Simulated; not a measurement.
# MnAl26P27 (charge −1): field-gradient calculation (part 1 of 4)

The run: field-gradient calculation of MnAl26P27 (defect cell, 54 atoms in the cell, total charge −1). Method and program: DFT, PBE+U, plane-wave PAW, default files, scalar-relativistic, Ueff = 3.9 eV on Mn d, spin-polarised.

It belongs to a series of runs on one base structure; here: Mn on a Al site, charge -1, Hubbard U at the relaxed positions.

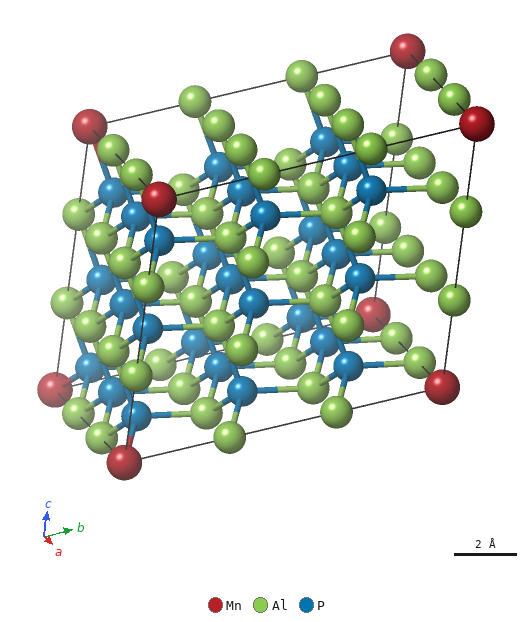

**Figure 1.** The structure as given in the input (ball-and-stick view of the cell of the calculation, seen slightly off an axis). An atom can appear more than once, as a periodic image.

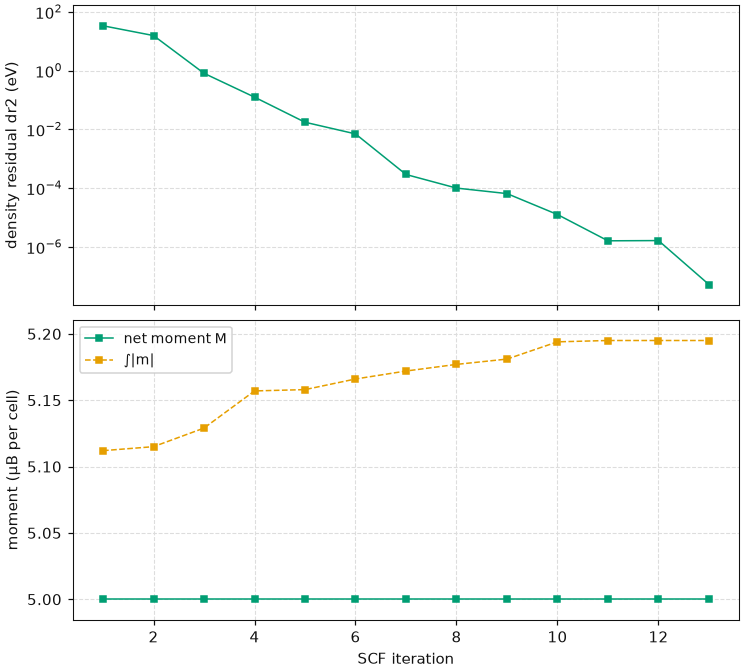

**Figure 2.** Convergence of the self-consistent field: density residual dr2 and magnetic moment against the SCF iteration. The residual falls almost steadily, with no more than small rises. The net moment stays at 5.0 μB per cell.

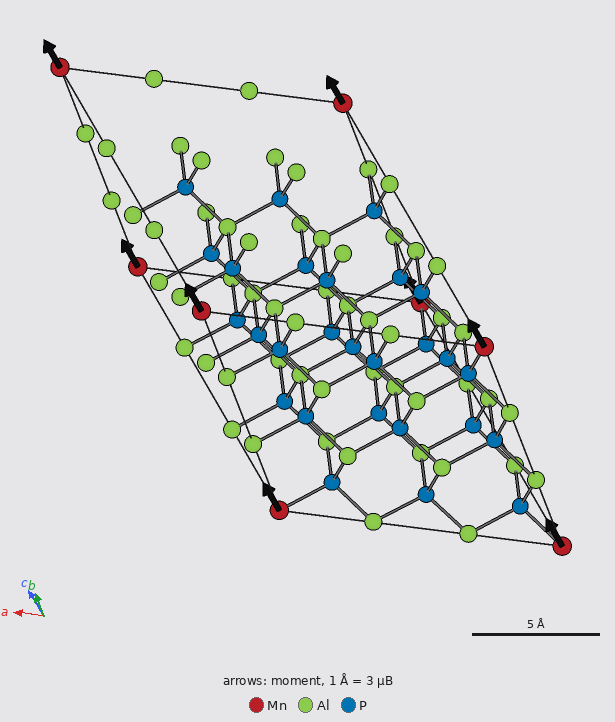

**Figure 3.** Magnetic moments of the sites as black arrows (ball-and-stick view of the cell of the calculation, seen at an oblique angle); small moments hardly show. The run is collinear, so the axis drawn is arbitrary. Site moments: Mn1 (4.07 μB). They are counted near the atoms and needn't add up to the moment of the cell. Atoms are counted from 1 in the order of the input.

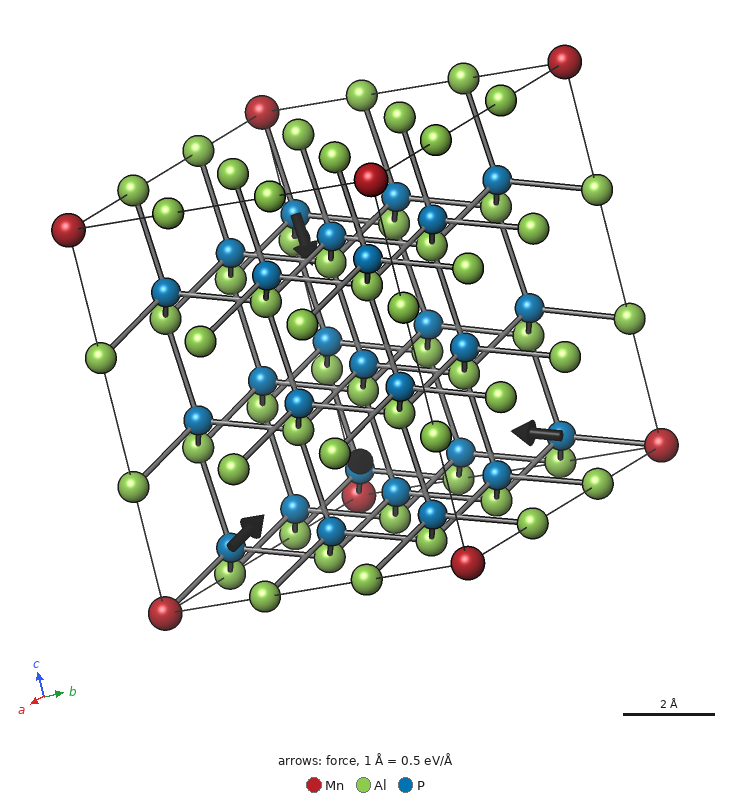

**Figure 4.** Forces on the atoms as black arrows (ball-and-stick view of the cell of the calculation, seen slightly off an axis); the smallest are left out. The largest act on P30 (0.61 eV/Å); P28, P34, P46 (0.60 eV/Å). Atoms are counted from 1 in the order of the input and aren't labelled in the picture. The geometry is not a stationary point of this energy.

The input and output of the run follow.

## Input file
```yaml
crystal:
  lattice:
    - [0.0, 8.1765, 8.1765]
    - [8.1765, 0.0, 8.1765]
    - [8.1765, 8.1765, 0.0]
  atoms:
    - { symbol: Mn, position: [-2.22331e-05, -2.22331e-05, 0.00041076], spin: 5.0 }
    - { symbol: Al, position: [0.0013207449, 0.0013207449, 0.3308090183] }
    - { symbol: Al, position: [0.001315984, 0.001315984, 0.6670474489] }
    - { symbol: Al, position: [0.0013060992, 0.3306326639, 0.0014765487] }
    - { symbol: Al, position: [0.0009183614, 0.3330261728, 0.3332194886] }
    - { symbol: Al, position: [0.0013237227, 0.3305242348, 0.6670153129] }
    - { symbol: Al, position: [0.0012985676, 0.6668243366, 0.0014759036] }
    - { symbol: Al, position: [0.0013202604, 0.6667635231, 0.3307756899] }
    - { symbol: Al, position: [0.0005261958, 0.6664981284, 0.6666488366] }
    - { symbol: Al, position: [0.3306326639, 0.0013060992, 0.0014765487] }
    - { symbol: Al, position: [0.3330261728, 0.0009183614, 0.3332194886] }
    - { symbol: Al, position: [0.3305242348, 0.0013237227, 0.6670153129] }
    - { symbol: Al, position: [0.3330202967, 0.3330202967, 0.0011358361] }
    - { symbol: Al, position: [0.333033094, 0.333033094, 0.3332194946] }
    - { symbol: Al, position: [0.3328574256, 0.3328574256, 0.6673321547] }
    - { symbol: Al, position: [0.3305708198, 0.6668027232, 0.0014930163] }
    - { symbol: Al, position: [0.332853563, 0.6671546816, 0.3330261086] }
    - { symbol: Al, position: [0.3328602975, 0.6671366907, 0.6673284554] }
    - { symbol: Al, position: [0.6668243366, 0.0012985676, 0.0014759036] }
    - { symbol: Al, position: [0.6667635231, 0.0013202604, 0.3307756899] }
    - { symbol: Al, position: [0.6664981284, 0.0005261958, 0.6666488366] }
    - { symbol: Al, position: [0.6668027232, 0.3305708198, 0.0014930163] }
    - { symbol: Al, position: [0.6671546816, 0.332853563, 0.3330261086] }
    - { symbol: Al, position: [0.6671366907, 0.3328602975, 0.6673284554] }
    - { symbol: Al, position: [0.6665017332, 0.6665017332, 0.0006505372] }
    - { symbol: Al, position: [0.6671482773, 0.6671482773, 0.3330304343] }
    - { symbol: Al, position: [0.6664811316, 0.6664811316, 0.6666485437] }
    - { symbol: P, position: [0.0836911208, 0.0836911208, 0.0838780196] }
    - { symbol: P, position: [0.0829765066, 0.0829765066, 0.4172759539] }
    - { symbol: P, position: [0.0835755826, 0.0835755826, 0.7494820199] }
    - { symbol: P, position: [0.0829615607, 0.4170552766, 0.0831708358] }
    - { symbol: P, position: [0.0829879678, 0.4169873175, 0.4172424128] }
    - { symbol: P, position: [0.0827943286, 0.4164248293, 0.7505559144] }
    - { symbol: P, position: [0.0836340977, 0.749073673, 0.0838402924] }
    - { symbol: P, position: [0.0827976261, 0.7503961335, 0.4165840683] }
    - { symbol: P, position: [0.0827905082, 0.7504034223, 0.7505607964] }
    - { symbol: P, position: [0.4170552766, 0.0829615607, 0.0831708358] }
    - { symbol: P, position: [0.4169873175, 0.0829879678, 0.4172424128] }
    - { symbol: P, position: [0.4164248293, 0.0827943286, 0.7505559144] }
    - { symbol: P, position: [0.4170285702, 0.4170285702, 0.083178802] }
    - { symbol: P, position: [0.4166329182, 0.4166329182, 0.4167988982] }
    - { symbol: P, position: [0.4166073425, 0.4166073425, 0.7503519247] }
    - { symbol: P, position: [0.4164274733, 0.7503931643, 0.0829544501] }
    - { symbol: P, position: [0.4166223155, 0.7501382069, 0.4167904402] }
    - { symbol: P, position: [0.4164084612, 0.7504030059, 0.7505674575] }
    - { symbol: P, position: [0.749073673, 0.0836340977, 0.0838402924] }
    - { symbol: P, position: [0.7503961335, 0.0827976261, 0.4165840683] }
    - { symbol: P, position: [0.7504034223, 0.0827905082, 0.7505607964] }
    - { symbol: P, position: [0.7503931643, 0.4164274733, 0.0829544501] }
    - { symbol: P, position: [0.7501382069, 0.4166223155, 0.4167904402] }
    - { symbol: P, position: [0.7504030059, 0.4164084612, 0.7505674575] }
    - { symbol: P, position: [0.7503928862, 0.7503928862, 0.082950346] }
    - { symbol: P, position: [0.7503952379, 0.7503952379, 0.4165841801] }
    - { symbol: P, position: [0.7500029695, 0.7500029695, 0.750141216] }
magnetization:
  spin_polarized: true
total_charge: -1
kpoints:
  mp_grid: { grid: [2, 2, 2] }
scf:
  occupations: { method: fermi_dirac, width: 0.01 }
hamiltonian:
  xc: pbe
  pseudopotentials: { kind: paw }
  hubbard: [{ species: Mn, l: d, u_eff: 3.9 }]
output:
  forces: true
  stress: true
  populations: true
  efg:
    quadrupole_moments_barn: { Mn: 0.33, Al: 0.1466 }
    contact_densities: true
```

Launched with:
```bash
dft run input.yaml --threads 4 --pin off --max-ram 10240MiB --backend cpu --events-out ev --progress --plain --runs-dir out
```

## The program's output
```
Mn: projections on atomic orbitals take those of the free atom [Ne] 3s2 3p6 3d5 4s2, of charge +0.00 (hamiltonian.pseudopotentials.projection_atoms); the dataset's partial waves leave at most 9.0e-7 of an orbital's norm unspanned inside its sphere
Al: projections on atomic orbitals take those of the free atom [Ne] 3s2 3p1, of charge +0.00 (hamiltonian.pseudopotentials.projection_atoms); the dataset's partial waves leave at most 3.3e-8 of an orbital's norm unspanned inside its sphere
P: projections on atomic orbitals take those of the free atom [Ne] 3s2 3p3, of charge +0.00 (hamiltonian.pseudopotentials.projection_atoms); the dataset's partial waves leave at most 1.0e-7 of an orbital's norm unspanned inside its sphere
Engine: dft, aarch64-unknown-linux-gnu
Pseudopotentials: kind: paw
Pseudopotential: Mn, paw, valence charge 15, recommended cutoff 420 eV (normal), Mn.paw
Pseudopotential: Al, paw, valence charge 3, recommended cutoff 420 eV (normal), Al.paw
Pseudopotential: P, paw, valence charge 5, recommended cutoff 420 eV (normal), P.paw
Functional definition: PBE
  parameter kappa = 0.804
  parameter beta = 0.06672455060314922
  exchange = pbe_x(kappa = kappa, mu = beta*pi^2/3)
  correlation = pbe_c(beta = beta)
Crystal: 54 atoms, lattice volume = 1093.282 Å³
Basis set: ecut = 420 eV, 21331 PW (Γ), exchange–correlation on 160×160×160 points (8 copies of the dense FFT grid, shifted against one another)
Bands: 171, of which v1, the nominal top of the filled ones, is band 115 counted from 1 (114 counted from 0)
Symmetry: 2 space group operations
Space group: Cm (ITA 8), of the structure as read, at distance tolerance 1.0e-4 Å
Magnetic group: BNS 8.32 (UNI 39), of the structure as read, at distance tolerance 1.0e-4 Å
k-points: 6 of 8
Non-local potential: Mn, projectors of the file, l = 0: 3, l = 1: 2, l = 2: 3, l = 3: 1
Non-local potential: Al, projectors of the file, l = 0: 2, l = 1: 2, l = 2: 1
Non-local potential: P, projectors of the file, l = 0: 2, l = 1: 2, l = 2: 2
PAW form: soft (Blöchl's): semilocal exchange-correlation on the pseudo side does not see the compensation charge
PAW one-centre angular grid: Mn, 590 points (default); XC on 64 Gauss nodes
PAW one-centre angular grid: Al, 110 points (default); XC on 64 Gauss nodes
PAW one-centre angular grid: P, 110 points (default); XC on 64 Gauss nodes
Initial density: superposition of atomic densities (chi_scale 0.1, normalization cell)
Starting moments: Σ|m| = 5 μB on 1 of 54 sites
Initial wavefunctions: pseudopotential atomic-orbital guess
Functional: x = pbe(κ = 0.804, μ = 0.2195149727645171), c = pbe(β = 0.06672455060314922)
```

Cost: the run behind this (54 atoms in its input) needed 1.9 min of wall time on 4 threads of Arm Neoverse V1, with a peak memory of 5.6 GiB. The host was shared with other jobs. The program was a development build.
